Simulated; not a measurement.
# C (P6_3/mmc): the volume at zero pressure, part 3 of 3

Where does the pressure of C (P6_3/mmc) vanish? The run doesn't test whether this is the element's stable form.

DFT r²SCAN, scalar-relativistic, plane waves, PAW. The steps go on from the part before.

## (5) Volume adjusted, run 4

A COD entry behind a cell of this session may itself be a prediction, so a difference from it is no test against experiment.

input.yaml

```yaml
crystal:
  lattice:
    - [2.502982322, 0.0, 0.0]
    - [-1.251491161, 2.1676462761, 0.0]
    - [0.0, 0.0, 4.1692661457]
  atoms:
    - { symbol: C, position: [0.3333333333, 0.6666666667, 0.0627951965] }
    - { symbol: C, position: [0.6666666667, 0.3333333333, 0.5627951965] }
    - { symbol: C, position: [0.3333333333, 0.6666666667, 0.4372048035] }
    - { symbol: C, position: [0.6666666667, 0.3333333333, 0.9372048035] }
basis:
  ecutwfc: 500
  ecutrho_ratio: 4
kpoints:
  mp_grid: { grid: [10, 10, 6] }
hamiltonian:
  xc: r2scan
scf:
  occupations: { method: gaussian, width: 0.05 }
output:
  forces: true
  stress: true
  eigenvalues: true
relax:
  f_tol: 0.01
  max_steps: 40
  cell: { stress_tol: 0.1, fix: [volume] }
```

On the command line:

```console
> dft run input.yaml --threads 1 --pin off --max-ram 2560MiB --backend cpu --events-out ev --progress --plain --runs-dir out
```

What it wrote:

```text
Warning: RAYON_NUM_THREADS=1 ignored (pool sized by the plan → 1); use --threads N
Engine: dft, x86_64-unknown-linux-gnu
Pseudopotentials: kind: paw
Pseudopotential: C, paw, valence charge 4, recommended cutoff 500 eV (meta_gga), C.paw
Functional definition: r2SCAN
  parameter k0 = 0.174
  parameter k1 = 0.065
  parameter a1 = 4.9479
  exchange = r2scan_x(k0 = k0, k1 = k1, a1 = a1)
  correlation = r2scan_c
Crystal: 4 atoms, lattice volume = 22.621 Å³
Basis set: ecut = 500 eV, 573 PW (Γ), exchange–correlation on 80×80×128 points (64 copies of the dense FFT grid, shifted against one another)
Bands: 12, of which v1, the nominal top of the filled ones, is band 8 counted from 1 (7 counted from 0)
Symmetry: 24 space group operations
Space group: P63/mmc (ITA 194), of the structure as read, at distance tolerance 2.8e-5 Å
k-points: 56 of 600
Non-local potential: C, projectors of the file, l = 0: 2, l = 1: 2, l = 2: 1
PAW form: soft (Blöchl's): semilocal exchange-correlation on the pseudo side does not see the compensation charge
PAW frozen core: C, regenerated for the run's functional (the file was generated under x = pbe(κ = 0.804, μ = 0.2195149727645171), c = pbe(β = 0.06672455060314922))
PAW one-centre angular grid: C, 302 points (default); XC on 239 of its mesh's 2573 points in the sphere
Initial density: superposition of atomic densities (neutral atoms: chi_scale 0, normalization atom), corrected by the library's trained network
Initial wavefunctions: pseudopotential atomic-orbital guess
Functional: x = r2scan, c = r2scan; τ floored in thin density (d = 2e-4 eV/Å³)
SCF iter   1: F=—  HF=-1006.000520 eV  |F-HF|=—  |Δ(HF+E_count)|=         —  Δρ=9.97e-3  dr2=7.82e-3  dr2_τ=7.65e-1  ethr=1.77e-3  ⟨swp⟩=5.8  Hψ=3997  notcnv=0
preconditioner: auto → none  [insulator: Δε(μ)=3.762 eV  Ē_g=17.957 eV  σ=0.050 eV  W_gap=1.00  n_scr=2 (ndim 8)  ℏωp=31.2 eV  f_vac=0.000  D(μ)=0.00/eV (n_scr^D=0)  ε∞_Penn≈4.0]
SCF iter   2: F=—  HF=-1006.112659 eV  |F-HF|=—  |Δ(HF+E_count)|=   1.12e-1  Δρ=5.89e-3  dr2=2.41e-3  dr2_τ=1.35e-4  ethr=4.89e-5  ⟨swp⟩=2.0  Hψ=1792  notcnv=0
SCF iter   3: F=—  HF=-1006.112603 eV  |F-HF|=—  |Δ(HF+E_count)|=   5.59e-5  Δρ=9.39e-4  dr2=6.49e-5  dr2_τ=1.61e-5  ethr=1.51e-5  ⟨swp⟩=2.1  Hψ=1123  notcnv=0
SCF iter   4: F=—  HF=-1006.112623 eV  |F-HF|=—  |Δ(HF+E_count)|=   2.04e-5  Δρ=1.18e-4  dr2=8.17e-7  dr2_τ=9.95e-8  ethr=4.05e-7  ⟨swp⟩=2.2  Hψ=1111  notcnv=0
iter 5 did not close the SCF: its close was put off for the readings that it lacked (scf_convergence_deferred on its scf_iter line)
SCF iter   5: F=-1006.112624 eV  HF=-1006.112624 eV  |F-HF|=3.32e-8  |Δ(HF+E_count)|=   1.29e-6  Δρ=2.34e-5  dr2=3.62e-8  dr2_τ=5.97e-9  ethr=5.11e-9  ⟨swp⟩=2.8  Hψ=1168  notcnv=0
SCF iter   6: F=-1006.112625 eV  HF=-1006.112625 eV  |F-HF|=1.12e-10  |Δ(HF+E_count)|=   3.67e-8  Δρ=1.77e-6  dr2=2.23e-10  dr2_τ=2.97e-11  ethr=2.26e-10  ⟨swp⟩=2.7  Hψ=2499  notcnv=0
SCF 1 converged in 6 iterations: F = -1006.112625 eV  dr2 = 2.23e-10
relax step   1: F+E_penalty+E_count = -1006.11262450 eV  Δ(F+E_penalty+E_count) = +0.000e0 eV  max|allowed force component| = 1.914e-2 eV/Å  Δτ_max = 0.0000 Å  P = +0.030 GPa  Ω = 22.621 Å³  fix = [volume]  reactions: volume +0.030 GPa  (6 SCF iters, dr2 threshold 1.00e-7 eV, accepted)
Initial density: handed on by an earlier stage of this run
Initial wavefunctions: those handed on with the density
iter 1 solved again at ethr=1.83e-9 eV; its pass at ethr=3.10e-3 eV (dr2=2.93e-7 eV) is discarded
SCF iter   1: F=—  HF=-1006.112630 eV  |F-HF|=—  |Δ(HF+E_count)|=         —  Δρ=7.59e-5  dr2=2.87e-7  dr2_τ=1.49e-6  ethr=1.83e-9  ⟨swp⟩=2.6  Hψ=5233  notcnv=0
preconditioner: auto → none  [insulator: Δε(μ)=3.814 eV  Ē_g=17.929 eV  σ=0.050 eV  W_gap=1.00  n_scr=2 (ndim 8)  ℏωp=31.2 eV  f_vac=0.000  D(μ)=0.00/eV (n_scr^D=0)  ε∞_Penn≈4.0]
SCF iter   2: F=-1006.112631 eV  HF=-1006.112631 eV  |F-HF|=7.20e-8  |Δ(HF+E_count)|=   7.99e-7  Δρ=3.73e-5  dr2=5.94e-8  dr2_τ=4.71e-9  ethr=4.33e-10  ⟨swp⟩=3.2  Hψ=2653  notcnv=0
SCF 2 converged in 2 iterations: F = -1006.112631 eV  dr2 = 5.94e-8
relax step   2: F+E_penalty+E_count = -1006.11263118 eV  Δ(F+E_penalty+E_count) = -6.677e-6 eV  max|allowed force component| = 9.197e-4 eV/Å  Δτ_max = 0.0003 Å  P = +0.041 GPa  Ω = 22.621 Å³  energy of the carried Pulay correction = +3.532e-18 eV  fix = [volume]  reactions: volume +0.041 GPa  (2 SCF iters, dr2 threshold 6.93e-8 eV, accepted)
iter 1 solved again at ethr=5.27e-11 eV; its pass at ethr=3.10e-3 eV (dr2=8.43e-9 eV) is discarded
SCF iter   1: F=—  HF=-1006.112635 eV  |F-HF|=—  |Δ(HF+E_count)|=         —  Δρ=1.26e-5  dr2=1.11e-8  dr2_τ=1.32e-7  ethr=5.27e-11  ⟨swp⟩=3.3  Hψ=5547  notcnv=0
preconditioner: auto → none  [insulator: Δε(μ)=3.810 eV  Ē_g=17.929 eV  σ=0.050 eV  W_gap=1.00  n_scr=2 (ndim 8)  ℏωp=31.2 eV  f_vac=0.000  D(μ)=0.00/eV (n_scr^D=0)  ε∞_Penn≈4.0]
SCF iter   2: F=-1006.112635 eV  HF=-1006.112635 eV  |F-HF|=1.76e-9  |Δ(HF+E_count)|=   8.58e-8  Δρ=6.56e-6  dr2=2.60e-9  dr2_τ=1.11e-10  ethr=5.27e-11  ⟨swp⟩=3.7  Hψ=1901  notcnv=0
SCF 3 converged in 2 iterations: F = -1006.112635 eV  dr2 = 2.60e-9
relax step   3: F+E_penalty+E_count = -1006.11263512 eV  Δ(F+E_penalty+E_count) = -3.941e-6 eV  max|allowed force component| = 5.344e-3 eV/Å  Δτ_max = 0.0001 Å  P = +0.038 GPa  Ω = 22.621 Å³  energy of the carried Pulay correction = +3.532e-18 eV  fix = [volume]  reactions: volume +0.038 GPa  (2 SCF iters, dr2 threshold 1.68e-7 eV, accepted)
Initial wavefunctions: pseudopotential atomic-orbital guess (no wavefunctions were taken with the density)
iter 1 solved again at ethr=1.63e-8 eV; its pass at ethr=3.10e-3 eV (dr2=2.61e-6 eV) is discarded
SCF iter   1: F=—  HF=-1006.112636 eV  |F-HF|=—  |Δ(HF+E_count)|=         —  Δρ=6.51e-6  dr2=2.62e-9  dr2_τ=1.53e-10  ethr=1.63e-8  ⟨swp⟩=3.8  Hψ=6153  notcnv=0
SCF iter   2: F=—  HF=-1006.112635 eV  |F-HF|=—  |Δ(HF+E_count)|=   9.86e-7  Δρ=3.25e-6  dr2=5.69e-10  dr2_τ=2.97e-11  ethr=1.64e-11  ⟨swp⟩=2.7  Hψ=1162  notcnv=0
SCF iter   3: F=-1006.112635 eV  HF=-1006.112635 eV  |F-HF|=6.82e-12  |Δ(HF+E_count)|=  6.96e-10  Δρ=3.63e-7  dr2=1.02e-11  dr2_τ=1.79e-12  ethr=1.00e-12  ⟨swp⟩=5.5  Hψ=2866  notcnv=0
SCF 4 converged in 3 iterations: F = -1006.112635 eV  dr2 = 1.02e-11
relax step   4: F+E_penalty+E_count = -1006.11263536 eV  Δ(F+E_penalty+E_count) = -2.394e-7 eV  max|allowed force component| = 5.330e-3 eV/Å  Δτ_max = 0.0000 Å  P = +0.038 GPa  Ω = 22.621 Å³  fix = [volume]  reactions: volume +0.038 GPa  stress off target by 7.91e-2 GPa on what of the cell is left free  SCF on the basis re-selected at this cell (its energy is not comparable with the rows above)  (3 SCF iters)
basis re-selected at this cell: Δ(F+E_penalty+E_count) = -2.394e-7 eV, ΔP = +0.000 GPa vs the last step (what re-selecting the basis moved, of the pressure what is left beyond the Pulay correction that the steps carried, after the strain that the cell walked since its last selection, with what the two solves' SCF thresholds leave and, on support functions, any second-order correction that the steps lacked; it is no measure of the basis error at this ecutwfc). This SCF's stress stands 7.91e-2 GPa from its target on what of the cell is left free (relax.cell.stress_tol is 1.00e-1 GPa) and its largest allowed force component is 5.33e-3 eV/Å (relax.f_tol is 1.00e-2 eV/Å): within both
SCF converged after 3 iterations
Free energy (F): -1006.112635 eV
Harris-Foulkes:  -1006.112635 eV  (|F-HF|=6.82e-12)
Internal energy: -1006.112635 eV  (E = F + TS)
E sigma→0 (E₀):  -1006.112635 eV
Fermi energy:    15.550860 eV
--- Per-component energies (eV) ---
  E_band       = 61.131568
  E_kinetic    = 368.794161
  E_local      = -243.713674  (includes V_loc(G=0)·N_el)
  E_nonlocal   = 105.193700
  E_hartree    = 54.155282
  E_xc         = -191.871002
  E_vxc        = -265.146061  (∫ρ·V_xc dr)
  E_paw        = -402.898407  (= ΣΔE_a)
  E_vpaw       = -26.298703  (= ΣTr[D̂ρ^β])
  E_aug_tail   = 0.000017  (compensation charges beyond the density's cutoff)
  E_vtau       = 13.991537  (kinetic-family band-sum trace: ∫τ·v_τ [+ j·A + Jᵃ·Aᵃ] dr)
  E_ewald      = -695.673616
  E_core_change = -0.099095  (= ΣΔE_core)
  E_smearing   = -0.000000  (= −TS)
  E_closure    = 0.000000  (closes the sum)
  Σ components = -1006.112635   (vs F -1006.112635, Δ=0.00e0)
--- Forces (eV/Å), atoms counted from 1 ---
  atom   1  C     -0.00000000     0.00000000    -0.00532991
  atom   2  C     -0.00000000    -0.00000000    -0.00532991
  atom   3  C      0.00000000     0.00000000     0.00532991
  atom   4  C      0.00000000    -0.00000000     0.00532991
  max |Σ_I F_I| component: 3.24e-17 eV/Å
--- Stress (GPa, compression-positive) ---
       -0.001814      -0.000000      -0.000000
       -0.000000      -0.001814      -0.000000
       -0.000000      -0.000000       0.116796
  P = ⅓ Tr σ = 0.0377 GPa (0.377 kbar)
--- Band table (eV; the first three rows and the last of 56) ---
  k-point 0: bands = ["-9.3939", "-3.6491", "-0.7357", "10.3723", "10.3723", "13.1420", "13.6460", "13.6460", "18.8830", "18.8830", "19.2715", "22.1067"]
  k-point 1: bands = ["-9.1977", "-4.7492", "0.7012", "10.5280", "10.5280", "11.8449", "13.3018", "13.3018", "19.2605", "19.2605", "20.0039", "22.0877"]
  k-point 2: bands = ["-8.6116", "-6.3250", "3.2690", "9.1625", "10.9806", "10.9806", "12.5245", "12.5245", "20.1689", "20.1689", "21.0784", "21.9975"]
  k-point 55: bands = ["-1.4446", "-1.4446", "0.7993", "0.7993", "4.0030", "4.0030", "9.0262", "9.0262", "21.3296", "21.3296", "23.5070", "23.5070"]
--- Relaxed structure (3 steps of the walk, 3 accepted, 1 SCFs on fresh bases) ---
  F+E_penalty+E_count = -1006.11263536 eV   max|allowed force component| = 5.330e-3 eV/Å   (the final SCF, on the basis selected at the relaxed cell)
  cell:  # Å, volume = 22.6207 Å³
    - [2.503215142374853, 0.0, 4.307641410618417e-21]
    - [-1.2516075711874266, 2.1678479044345034, -2.1538207053091467e-21]
    - [7.175321752434131e-21, 1.18300593834891e-34, 4.168490627135942]
  atoms:
    - { symbol: C, position: [0.33333333333333326, 0.6666666666666665, 0.06275111156435871] }
    - { symbol: C, position: [0.6666666666666666, 0.33333333333333326, 0.5627511115643586] }
    - { symbol: C, position: [0.33333333333333326, 0.6666666666666665, 0.4372488884356413] }
    - { symbol: C, position: [0.6666666666666666, 0.33333333333333326, 0.9372488884356414] }
```

Wall time 5.1 s (1 thread of Intel Xeon Platinum 8488C (Sapphire Rapids), shared host); peak memory 0.49 GiB.

Step by step:

```csv
step,energy from step 1 (meV/atom),largest force component (eV/Å),pressure (GPa),volume (Å³/atom)
1,0.0,0.019,0.03,5.655
2,0.0,0.001,0.04,5.655
3,0.0,0.005,0.04,5.655
4,0.0,0.005,0.04,5.655
```

Step 1 is the start. Step 4 repeats the geometry before it on a plane-wave basis chosen anew for the final cell, which leaves the energy as it was.

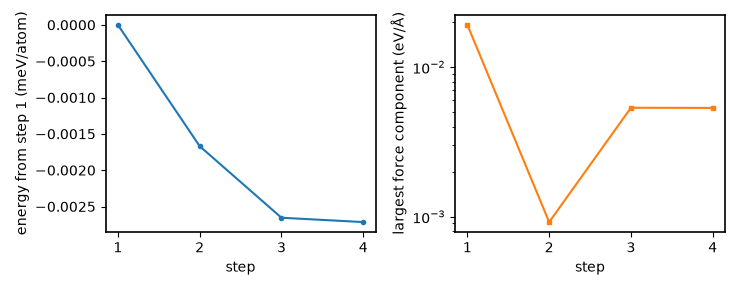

Energy (left) and largest force (right) by step.

Read off: volume 5.655 Å³/atom, pressure 0.04 GPa, gap on the mesh 3.81 eV.

## (6) The runs together

```csv
run,functional,volume (Å³/atom),pressure (GPa),energy from the first of its functional (meV/atom),k mesh
1,PBE,5.709,0.00,0.0,8×8×6
2,r2SCAN,5.709,-4.20,0.0,10×10×6
3,r2SCAN,5.550,8.85,2.2,10×10×6
4,r2SCAN,5.655,0.04,-0.7,10×10×6
```

The functional changes along the chain: a cheaper one finds the volume first.

## (7) Results

This closing draws on all 3 parts. Changes of volume or cell count from the first structure of part 1.

```
         quantity                                                                       value
           volume                                                               5.655 Å³/atom
         pressure                                                                    0.04 GPa
conventional cell  a = 2.503 Å, b = 2.503 Å, c = 4.168 Å, α = 90.00°, β = 90.00°, γ = 120.00°
  gap on the mesh                                                                     3.81 eV
```

**Reading.** The volume went from 5.67 to 5.66 Å³/atom (-0.3 %), where 0.04 GPa is left.

These are semilocal Kohn-Sham gaps, which aren't the measured quantity. Such gaps usually fall short of the measured ones.
